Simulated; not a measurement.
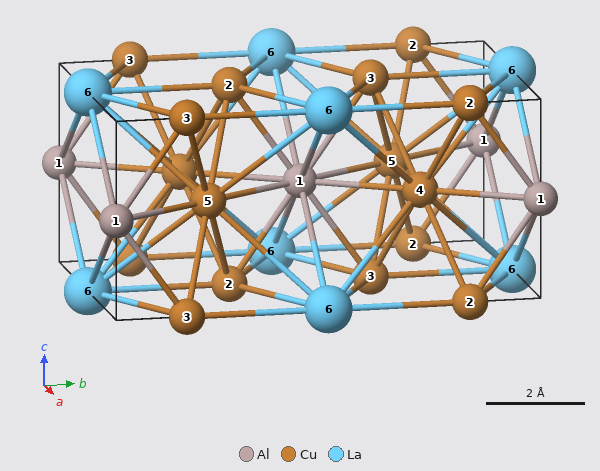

Figure 1. The structure (ball-and-stick view of the cell 2 times as large as that of the calculation, set on its symmetry axes, seen slightly off an axis; atoms are numbered from 1 in the order of the input).

**Single-point calculation, with input and output: LaAlCu4**

The run: single-point calculation of LaAlCu4 (Cmmm, 6 atoms in the cell). Method and program: DFT PBEsol, scalar-relativistic, plane waves, PAW, no spin polarisation.

The structure derives from a Materials Project entry. Figures and captions count atoms from 1; the log counts them from 0 in places.

**Log**
```
Engine: dft, aarch64-unknown-linux-gnu
Pseudopotentials: kind: paw
Pseudopotential: Al, paw, valence charge 3, recommended cutoff 420 eV (normal), Al.paw
Pseudopotential: Cu, paw, valence charge 19, recommended cutoff 420 eV (normal), Cu.paw
Pseudopotential: La, paw, valence charge 11, recommended cutoff 420 eV (normal), La.paw
Functional definition: PBEsol
  exchange = pbesol_x
  correlation = pbesol_c
Crystal: 6 atoms, lattice volume = 97.992 Å³
Basis set: ecut = 420 eV, 1919 PW (Γ), exchange–correlation on 72×72×60 points (8 copies of the dense FFT grid, shifted against one another)
Bands: 54, of which v1, the nominal top of the filled ones, is band 45 counted from 1 (44 counted from 0)
Symmetry: 8 space group operations
Space group: Cmmm (ITA 65), of the structure as read, at distance tolerance 4.6e-5 Å
k-points: 21 of 64
Non-local potential: Al, projectors of the file, l = 0: 2, l = 1: 2, l = 2: 1
Non-local potential: Cu, projectors of the file, l = 0: 3, l = 1: 2, l = 2: 3, l = 3: 1
Non-local potential: La, projectors of the file, l = 0: 3, l = 1: 2, l = 2: 2, l = 3: 3
PAW form: soft (Blöchl's): semilocal exchange-correlation on the pseudo side does not see the compensation charge
PAW frozen core: Al, regenerated for the run's functional, and the local potential with it (the file was generated under x = pbe(κ = 0.804, μ = 0.2195149727645171), c = pbe(β = 0.06672455060314922))
PAW frozen core: Cu, regenerated for the run's functional, and the local potential with it (the file was generated under x = pbe(κ = 0.804, μ = 0.2195149727645171), c = pbe(β = 0.06672455060314922))
PAW frozen core: La, regenerated for the run's functional, and the local potential with it (the file was generated under x = pbe(κ = 0.804, μ = 0.2195149727645171), c = pbe(β = 0.06672455060314922))
PAW one-centre angular grid: Al, 110 points (default); XC on 64 Gauss nodes
PAW one-centre angular grid: Cu, 590 points (default); XC on 64 Gauss nodes
PAW one-centre angular grid: La, 590 points (default); XC on 64 Gauss nodes
Initial density: superposition of atomic densities (neutral atoms: chi_scale 0, normalization atom), corrected by the library's trained network
Initial wavefunctions: pseudopotential atomic-orbital guess
Functional: x = pbesol(κ = 0.804, μ = 0.12345679012345678), c = pbesol(β = 0.046)
SCF iter   1: F=—  HF=-33042.468488 eV  |F-HF|=—  |Δ(HF+E_count)|=         —  Δρ=1.33e-2  dr2=1.01e-1  ethr=1.77e-3  ⟨swp⟩=5.6  Hψ=4007  notcnv=0
preconditioner: auto → Kerker (q_TF=auto, 2.690 Å⁻¹)  [metal: Δε(μ)=0.018 eV  Ē_g=6.413 eV  σ=0.100 eV  W_gap=0.10  n_scr=26 (ndim 8)  ℏωp=28.1 eV  f_vac=0.000  D(μ)=4.13/eV (n_scr^D=26)]
SCF iter   2: F=—  HF=-33042.449041 eV  |F-HF|=—  |Δ(HF+E_count)|=   1.94e-2  Δρ=2.12e-3  dr2=3.41e-3  ethr=1.12e-4  ⟨swp⟩=2.0  Hψ=2309  notcnv=0  defer=3
SCF iter   3: F=—  HF=-33042.447393 eV  |F-HF|=—  |Δ(HF+E_count)|=   1.65e-3  Δρ=1.51e-3  dr2=2.00e-3  ethr=3.79e-6  ⟨swp⟩=2.0  Hψ=2005  notcnv=0  defer=3
SCF iter   4: F=—  HF=-33042.446876 eV  |F-HF|=—  |Δ(HF+E_count)|=   5.17e-4  Δρ=3.39e-4  dr2=1.67e-4  ethr=2.22e-6  ⟨swp⟩=2.1  Hψ=1628  notcnv=0  defer=3
SCF iter   5: F=—  HF=-33042.446833 eV  |F-HF|=—  |Δ(HF+E_count)|=   4.31e-5  Δρ=2.13e-4  dr2=3.29e-5  ethr=1.86e-7  ⟨swp⟩=2.0  Hψ=1965  notcnv=0  defer=3
SCF iter   6: F=—  HF=-33042.446810 eV  |F-HF|=—  |Δ(HF+E_count)|=   2.33e-5  Δρ=1.14e-4  dr2=7.50e-6  ethr=3.65e-8  ⟨swp⟩=2.0  Hψ=1707  notcnv=0  defer=3
SCF iter   7: F=—  HF=-33042.446809 eV  |F-HF|=—  |Δ(HF+E_count)|=   7.41e-7  Δρ=2.05e-5  dr2=3.37e-7  ethr=8.34e-9  ⟨swp⟩=2.0  Hψ=1693  notcnv=0  defer=3
SCF iter   8: F=-33042.446809 eV  HF=-33042.446809 eV  |F-HF|=1.20e-8  |Δ(HF+E_count)|=   1.88e-7  Δρ=5.36e-6  dr2=2.84e-8  ethr=1.11e-10  ⟨swp⟩=9.7  Hψ=5155  notcnv=0
SCF 1 converged in 8 iterations: F = -33042.446809 eV  dr2 = 2.84e-8
  greatest PAW one-centre occupation: 1.000 electrons in one spin orbital (limit 2), on the Cu atom at site 4 (counted from 0), in its partial waves of l = 0
SCF converged after 8 iterations
Free energy (F): -33042.446809 eV
Harris-Foulkes:  -33042.446809 eV  (|F-HF|=1.20e-8)
Internal energy: -33042.426099 eV  (E = F + TS)
E sigma→0 (E₀):  -33042.436454 eV
Entropy (-TS):   -0.020711 eV (-3.452 meV/atom)
Fermi energy:    13.278108 eV
--- Per-component energies (eV) ---
  E_band       = -1696.087240
  E_kinetic    = 1416.349148
  E_local      = -21373.148390  (includes V_loc(G=0)·N_el)
  E_nonlocal   = 1666.720639
  E_hartree    = 9545.320151
  E_xc         = -534.287936
  E_vxc        = -638.457480  (∫ρ·V_xc dr)
  E_paw        = -12284.187532  (= ΣΔE_a)
  E_vpaw       = -1858.196569  (= ΣTr[D̂ρ^β])
  E_aug_tail   = 0.000969  (compensation charges beyond the density's cutoff)
  E_ewald      = -11480.206605
  E_core_change = 1.013457  (= ΣΔE_core)
  E_smearing   = -0.020711  (= −TS)
  E_closure    = 0.000000  (closes the sum)
  Σ components = -33042.446809   (vs F -33042.446809, Δ=0.00e0)
--- Forces (eV/Å), atoms counted from 1 ---
  atom   1  Al    -0.00000000     0.00000000     0.00000000
  atom   2  Cu     0.00000000    -0.06155531     0.00000000
  atom   3  Cu     0.00000000     0.06155531     0.00000000
  atom   4  Cu     0.00000000     0.00000000     0.00000000
  atom   5  Cu     0.00000000     0.00000000     0.00000000
  atom   6  La    -0.00000000     0.00000000     0.00000000
  max |Σ_I F_I| component: 5.05e-29 eV/Å
--- Stress (GPa, compression-positive) ---
       -2.004617       0.000000       0.000000
        0.000000      -2.722556       0.000000
        0.000000       0.000000      -3.976246
  P = ⅓ Tr σ = -2.9011 GPa (-29.011 kbar)
--- Band table (eV; the first three rows and the last of 21) ---
  k-point 0: bands = ["-99.2188", "-99.2182", "-99.0667", "-99.0640", "-56.7692", "-56.7634", "-56.7550", "-56.7496", "-56.6959", "-56.6941", "-56.6515", "-56.6372", "-56.5671", "-56.5653", "-56.5473", "-56.5176", "-18.8733", "-2.7318", "-2.7112", "-2.4746", "4.7863", "8.7919", "9.1911", "9.2346", "9.3833", "9.4766", "9.6095", "9.7047", "9.8328", "10.0174", "10.0524", "10.0860", "10.3601", "10.3657", "10.4940", "10.7237", "10.7960", "10.8952", "10.9267", "10.9473", "11.4884", "11.9825", "12.1013", "12.6597", "13.0233", "13.5689", "13.6323", "14.7283", "15.7459", "15.7650", "15.7850", "15.9883", "16.0058", "16.1716"]
  k-point 1: bands = ["-99.2188", "-99.2182", "-99.0668", "-99.0640", "-56.7669", "-56.7662", "-56.7553", "-56.7494", "-56.6979", "-56.6927", "-56.6492", "-56.6384", "-56.5674", "-56.5651", "-56.5471", "-56.5177", "-18.8634", "-2.7100", "-2.6947", "-2.6623", "5.3911", "8.5958", "9.0561", "9.1070", "9.3620", "9.7366", "9.8011", "9.8729", "9.9640", "10.0411", "10.2268", "10.3096", "10.3449", "10.4558", "10.5720", "10.5874", "10.8780", "10.8825", "10.8983", "10.9987", "11.1011", "11.1070", "11.9599", "12.1993", "12.6014", "12.9102", "13.8917", "15.0080", "15.5586", "15.6007", "15.6106", "15.7976", "15.8764", "15.9222"]
  k-point 2: bands = ["-99.2187", "-99.2182", "-99.0669", "-99.0640", "-56.7688", "-56.7643", "-56.7559", "-56.7492", "-56.6997", "-56.6914", "-56.6470", "-56.6397", "-56.5696", "-56.5633", "-56.5469", "-56.5178", "-18.8535", "-2.8388", "-2.6881", "-2.6780", "6.5877", "7.5648", "8.9492", "9.0213", "9.3207", "9.9683", "10.0537", "10.0542", "10.0559", "10.1363", "10.1430", "10.1742", "10.1783", "10.2428", "10.5075", "10.5814", "10.8125", "10.8759", "10.9265", "11.0447", "11.0499", "11.5186", "11.8666", "12.1682", "12.4611", "12.4719", "13.3247", "14.8094", "15.1660", "15.2510", "15.6281", "15.8156", "15.8816", "15.8902"]
  k-point 20: bands = ["-99.2185", "-99.2184", "-99.0668", "-99.0640", "-56.7691", "-56.7639", "-56.7538", "-56.7512", "-56.7001", "-56.6910", "-56.6470", "-56.6397", "-56.5695", "-56.5633", "-56.5469", "-56.5178", "-18.8503", "-2.8080", "-2.7639", "-2.6987", "7.5883", "7.8990", "8.0998", "8.7506", "9.4427", "9.4919", "9.6861", "9.7516", "10.0075", "10.0638", "10.1288", "10.1519", "10.1739", "10.2294", "10.3842", "10.5568", "10.6156", "10.8543", "10.8803", "11.0451", "11.0504", "11.1049", "11.5134", "11.7400", "13.1878", "14.1629", "14.2795", "15.5823", "15.6822", "15.7031", "15.8798", "15.9057", "15.9582", "15.9714"]
```

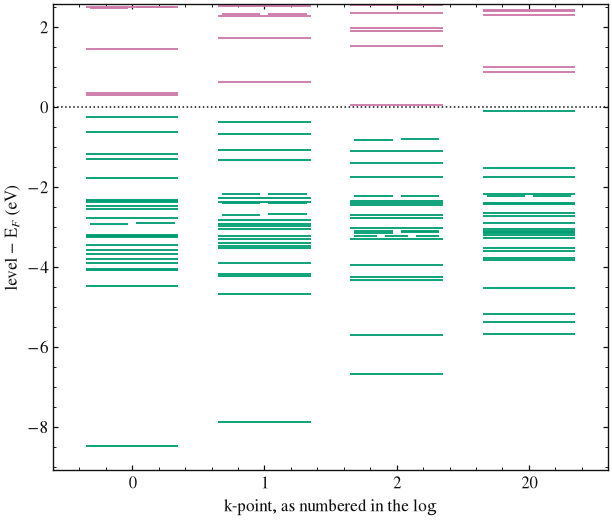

Figure 2. Kohn–Sham levels near the Fermi level (dotted) at the few k-points that the log prints; levels within 0.02 eV of each other stand side by side. The system is metallic on the full mesh.

This output came from the following input.

**The input**
```yaml
crystal:
  lattice:
    - [2.64019353, -4.44471131, 0.0]
    - [2.64019353, 4.44471131, 0.0]
    - [0.0, 0.0, 4.17523083]
  atoms:
    - { symbol: Al, position: [0.0, 0.0, 0.5] }
    - { symbol: Cu, position: [0.16639792, 0.83360208, 0.0] }
    - { symbol: Cu, position: [0.83360208, 0.16639792, 0.0] }
    - { symbol: Cu, position: [0.0, 0.5, 0.5] }
    - { symbol: Cu, position: [0.5, 0.0, 0.5] }
    - { symbol: La, position: [0.5, 0.5, 0.0] }
basis:
  ecutwfc: 420
kpoints:
  mp_grid: { grid: [4, 4, 4] }
hamiltonian:
  xc: pbesol
scf:
  occupations: { method: gaussian, width: 0.1 }
output:
  forces: true
  stress: true
  eigenvalues: true
```

Command:
```bash
dft run input.yaml --threads 8 --pin off --max-ram 14336MiB --backend cpu --events-out ev --progress --plain --runs-dir out
```

**Summary**

| quantity | value |
| --- | --- |
| outcome | converged |
| space group (tolerance 0.01 Å) | Cmmm (65) |
| electrons treated | 90 |
| free energy | −33042.4468 eV |
| Fermi energy | 13.278 eV |
| gap on the k-point mesh | none (metallic) |
| pressure | −2.90 GPa |
| largest force (length of the vector) | 0.062 eV/Å |
| hardware | 8 threads of Arm Neoverse V1, 24 GiB of memory available, shared host |
| wall time | 1.4 s (CPU time 9.2 s) |
| peak memory | 0.61 GiB |
